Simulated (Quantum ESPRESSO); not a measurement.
# SrAs2O6 (P-31m): the O K absorption edge, part 4 of 4

Aim: the near-edge shape at the O K edge of SrAs2O6 (P-31m), and what the core hole does to it.

Quantum ESPRESSO 7.5; X-ray absorption near-edge structure, plane-wave PAW LDA, one-electron final states by a Lanczos continued fraction.

So far. Step 8 (Spectrum with FCH, O atom 4): Main maxima below 24 eV (height): 1.5 eV (2.28), 7.0 eV (2.37), 11.1 eV (1.02), 15.3 eV (0.68) and 18.6 eV (0.52).  Step 8 (Spectrum with FCH, O atom 4): The hole costs E(hole) − E(ground) = 526.35 eV, and the lowest empty level of the hole cell lies at 8.28 eV, which puts the zero at 534.63 eV. One term is added: -8.83 eV, since the hole is spin-paired here and a spin-polarised one costs that much less in the free atom (computed apart).

### Step 11. Spectrum with FCH, other settings, O atom 4

This attempt departs from the first core-hole run: k mesh from sound to 1×1×1.

xspectra.in

```
&input_xspectra
   calculation='xanes_dipole', edge='K'
   prefix='x', outdir='tmp', xiabs=3, xe0=6.8412
   xonly_plot=.false., x_save_file='xanes.sav'
   xniter=3000, xcheck_conv=20, xerror=0.005
   xcoordcrys=.false., xepsilon(1)=1, xepsilon(2)=0, xepsilon(3)=0
/
&plot
   xnepoint=413, xemin=-10, xemax=45, terminator=.true., cut_occ_states=.true.
   xgamma=0.4
/
&pseudos
   filecore='../O.wfc'
/
&cut_occ
   cut_desmooth=0.1, cut_stepl=0.05, cut_stepu=0.05, cut_ierror=1e-5
/
1 1 1 0 0 0
```

Started as:

```sh
$ OMP_NUM_THREADS=1 mpirun --oversubscribe --bind-to none -np 4 xspectra.x -in xspectra.in > xspectra.out
```

The log of the run:

```text
     [... banner and references ...]
Reading input_file

     calculation: xanes_dipole

     xepsilon  [cartesian coordinates]:   1.000000   0.000000   0.000000

     xonly_plot: FALSE
        => complete calculation: Lanczos + spectrum plot

     filecore (core-wavefunction file): ../O.wfc

     main plot parameters:
        cut_occ_states: TRUE
        gamma_mode:  constant
        -> using xgamma [eV]:  0.40
        xemin [eV]: -10.00
        xemax [eV]:  45.00
        xnepoint:  413
        xe0 [eV]:   6.841200 (energy zero read in input file)

[...]
Results of STEP 1 successfully written in x_save_file
     x_save_file name:
     ->  xanes.sav
     x_save_file version:  2

     ... End STEP 1 ...

     ... Begin STEP 2 ...

     The spectrum is calculated using the following parameters:
        xe0 [eV]:    6.8412
        the occupied states are elimintate from the spectrum
        xemin [eV]: -10.00
        xemax [eV]:  45.00
        xnepoint:  413
        constant broadening parameter [eV]:    0.400
        Core level energy [eV]:  -543.1
         (from electron binding energy of neutral atoms in X-ray data booklet)

     Cross-section successfully written in xanes.dat

     ... End STEP 2 ...

                                END JOB XSpectra
```

Run time: 6.3 s. Hardware: 4 MPI ranks of Intel Xeon Platinum 8559C (Emerald Rapids), shared host; peak memory 0.13 GiB.

The run finished. A setting was moved off its sound value on purpose, so it serves as a test and not as the result.

The fault put into the input: the spectrum is summed over the zone centre alone.

The scaled spectrum changes by 44 % r.m.s. Another feature, at 8.9 eV (3.18), becomes the highest below 16 eV; the one at 7.0 eV (2.37) is now at 6.6 eV (2.96).

| E (eV) | first run | this run |
| --- | --- | --- |
| -2.0 | 0.07 | 0.07 |
| -0.5 | 0.21 | 0.39 |
| 1.0 | 1.94 | 0.69 |
| 2.5 | 0.58 | 0.43 |
| 4.0 | 0.44 | 0.53 |
| 5.5 | 1.42 | 1.65 |
| 7.0 | 2.36 | 1.86 |
| 8.5 | 1.81 | 1.89 |
| 10.0 | 0.92 | 0.85 |
| 11.5 | 0.93 | 1.21 |
| 13.0 | 0.70 | 0.43 |
| 14.5 | 0.48 | 0.52 |
| 16.0 | 0.55 | 1.03 |
| 17.5 | 0.51 | 0.24 |
| 19.0 | 0.48 | 0.43 |
| 20.5 | 0.51 | 0.41 |
| 22.0 | 0.58 | 0.17 |
| 23.5 | 0.60 | 0.71 |
| 25.0 | 0.72 | 0.60 |
| 26.5 | 0.94 | 0.37 |
| 28.0 | 0.77 | 1.02 |
| 29.5 | 0.81 | 2.69 |
| 31.0 | 0.65 | 0.88 |

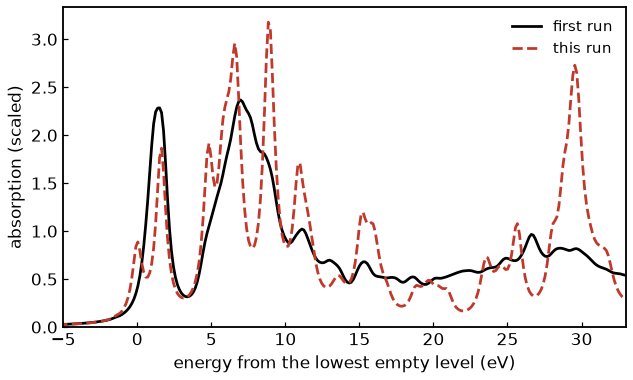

This run beside the first core-hole run.

### Step 12. Spectrum with FCH, other settings, O atom 4

A test of how far the spectrum depends on this setting.

Changed against the first core-hole run: reconstruction radius r_paw to 5 bohr.

Edit xspectra.in of step 11 so:

```diff
@@ -12,3 +12,3 @@
 &pseudos
-   filecore='../O.wfc'
+   filecore='../O.wfc', r_paw(1)=5
 /
@@ -17,2 +17,2 @@
 /
-1 1 1 0 0 0
+5 5 4 0 0 0
```

Started as:

```sh
$ OMP_NUM_THREADS=1 mpirun --oversubscribe --bind-to none -np 4 xspectra.x -nk 4 -in xspectra.in > xspectra.out
```

The log of the run:

```text
     [... banner and references ...]
Reading input_file

     calculation: xanes_dipole

     xepsilon  [cartesian coordinates]:   1.000000   0.000000   0.000000

     xonly_plot: FALSE
        => complete calculation: Lanczos + spectrum plot

     filecore (core-wavefunction file): ../O.wfc

     main plot parameters:
        cut_occ_states: TRUE
        gamma_mode:  constant
        -> using xgamma [eV]:  0.40
        xemin [eV]: -10.00
        xemax [eV]:  45.00
        xnepoint:  413
        xe0 [eV]:   6.841200 (energy zero read in input file)

[...]
Results of STEP 1 successfully written in x_save_file
     x_save_file name:
     ->  xanes.sav
     x_save_file version:  2

     ... End STEP 1 ...

     ... Begin STEP 2 ...

     The spectrum is calculated using the following parameters:
        xe0 [eV]:    6.8412
        the occupied states are elimintate from the spectrum
        xemin [eV]: -10.00
        xemax [eV]:  45.00
        xnepoint:  413
        constant broadening parameter [eV]:    0.400
        Core level energy [eV]:  -543.1
         (from electron binding energy of neutral atoms in X-ray data booklet)

     Cross-section successfully written in xanes.dat

     ... End STEP 2 ...

                                END JOB XSpectra
```

Run time: 57 s. Hardware: 4 MPI ranks; peak memory 0.15 GiB; 3.8 min of CPU time.

A radius that reaches the neighbours lies outside the range of the PAW reconstruction, so the change is an artefact.

Against the first run the r.m.s. difference is 45 %. Another feature, at 1.2 eV (3.68), becomes the highest below 16 eV; the one at 7.0 eV (2.37) is now at 6.6 eV (2.39).

| E (eV) | first run | this run |
| --- | --- | --- |
| -2.0 | 0.07 | 0.11 |
| -0.5 | 0.21 | 0.34 |
| 1.0 | 1.94 | 3.26 |
| 2.5 | 0.58 | 0.90 |
| 4.0 | 0.44 | 0.76 |
| 5.5 | 1.42 | 2.10 |
| 7.0 | 2.36 | 2.25 |
| 8.5 | 1.81 | 1.53 |
| 10.0 | 0.92 | 0.82 |
| 11.5 | 0.93 | 0.70 |
| 13.0 | 0.70 | 0.36 |
| 14.5 | 0.48 | 0.18 |
| 16.0 | 0.55 | 0.17 |
| 17.5 | 0.51 | 0.09 |
| 19.0 | 0.48 | 0.05 |
| 20.5 | 0.51 | 0.05 |
| 22.0 | 0.58 | 0.07 |
| 23.5 | 0.60 | 0.10 |
| 25.0 | 0.72 | 0.15 |
| 26.5 | 0.94 | 0.25 |
| 28.0 | 0.77 | 0.28 |
| 29.5 | 0.81 | 0.35 |
| 31.0 | 0.65 | 0.34 |

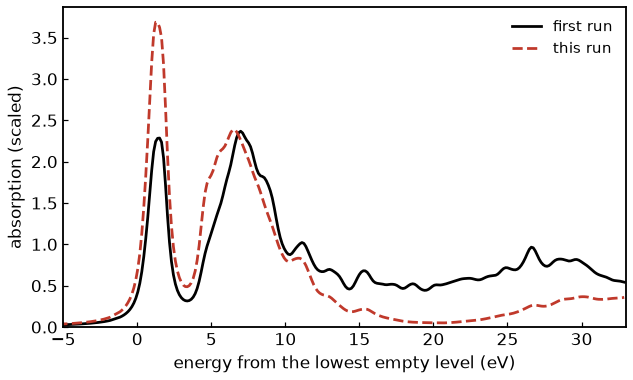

This run beside the first core-hole run.

### Step 13. What the core hole does

Both curves are counted from their own zero, so only the shift of weight within the empty states shows.

| E (eV) | no hole | FCH |
| --- | --- | --- |
| -2.0 | 0.06 | 0.07 |
| -1.0 | 0.09 | 0.13 |
| 0.0 | 0.24 | 0.40 |
| 1.0 | 1.03 | 1.94 |
| 2.0 | 1.49 | 1.46 |
| 3.0 | 0.37 | 0.35 |
| 4.0 | 0.69 | 0.44 |
| 5.0 | 0.85 | 1.14 |
| 6.0 | 1.22 | 1.75 |
| 7.0 | 2.01 | 2.36 |
| 8.0 | 2.17 | 1.95 |
| 9.0 | 2.01 | 1.64 |
| 10.0 | 1.27 | 0.92 |
| 11.0 | 1.31 | 1.01 |
| 12.0 | 0.86 | 0.73 |
| 13.0 | 0.85 | 0.70 |
| 14.0 | 0.60 | 0.51 |
| 15.0 | 0.75 | 0.63 |
| 16.0 | 0.55 | 0.55 |
| 17.0 | 0.53 | 0.51 |
| 18.0 | 0.52 | 0.47 |
| 19.0 | 0.45 | 0.48 |
| 20.0 | 0.46 | 0.50 |
| 21.0 | 0.50 | 0.53 |
| 22.0 | 0.54 | 0.58 |
| 23.0 | 0.52 | 0.57 |
| 24.0 | 0.55 | 0.62 |
| 25.0 | 0.53 | 0.72 |
| 26.0 | 0.70 | 0.77 |
| 27.0 | 0.68 | 0.87 |
| 28.0 | 0.74 | 0.77 |
| 29.0 | 0.78 | 0.80 |
| 30.0 | 0.70 | 0.79 |
| 31.0 | 0.61 | 0.65 |
| 32.0 | 0.54 | 0.57 |

With each curve scaled to its own mean, the area from −2 to 6 eV with the hole is 6.7 against 5.4, and the centre of weight from −1 to 20 eV moves by -0.6 eV: the hole pulls the absorber's empty states down.

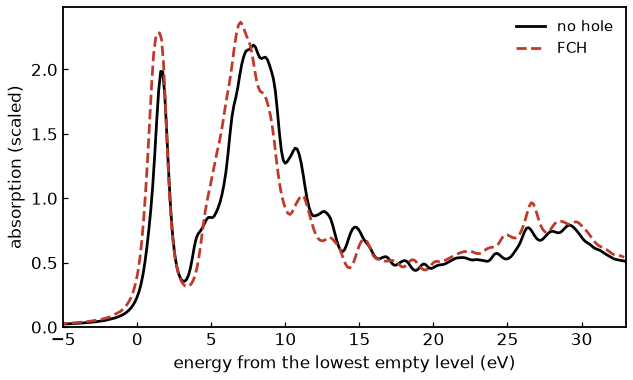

The O K edge with and without the core hole, each from its own zero; the highest intensity below 16 eV lies at 7.0 eV with the hole.

### Step 14. Results

```yaml
absorber_and_edge: O K, atom 4 of the ground-state input (counted from 1)
surroundings: 2 As at 1.84 Å (bent, 100°, site symmetry m)
highest_intensity_below_16_ev: 7.0 eV above the zero, height 2.37
photon_energy_of_the_zero_with_the_added_terms: 525.8 eV (raw 534.6 eV; LDA puts this hole about 4 eV below PBE, itself good to a few eV)
```

In words: The O K edge of atom 4, with 2 As at 1.84 Å (bent, 100°, site symmetry m), has its highest intensity of the first 16 eV at 7.0 eV above the zero, near 533 eV in photon energy (LDA puts this hole about 4 eV below PBE, itself good to a few eV), 2.4 times the mean level of the first 20 eV (Lorentzian half width 0.4 eV). With each curve scaled to its own mean, the area from −2 to 6 eV with the hole is 6.7 against 5.4, and the centre of weight from −1 to 20 eV moves by -0.6 eV: the hole pulls the absorber's empty states down. At the O K edge of atom 4 polarisation matters most near 1.2 eV, where the curves differ by 1.4 on this scale. The holes are only 4.9 Å apart, so the shape is probably not converged with cell size; no larger cell was run here. The structure is a computed Materials Project entry and may be a hypothetical form.

[Banner, clock and machine lines of the logs are left out without a mark of their own.]

[Logs are printed without paths, hosts, clocks, repeated set-up lines and the standing remarks that a program may print on its own settings, such as how far it seeks lower states.]

[Hosts, paths, dates, database ids (printed as entryN), source tags and the programs' standing remarks are cut or masked in the printed files.]

[Lists of maxima count a maximum above −3 eV only where it reaches 4 % of the highest in the window and stands out from its surroundings by 2 % of it (1.5 % where it reaches 55 %); shoulders and weaker maxima are passed over, and of the rest the first, up to two pre-edge ones and the few strongest are named.]
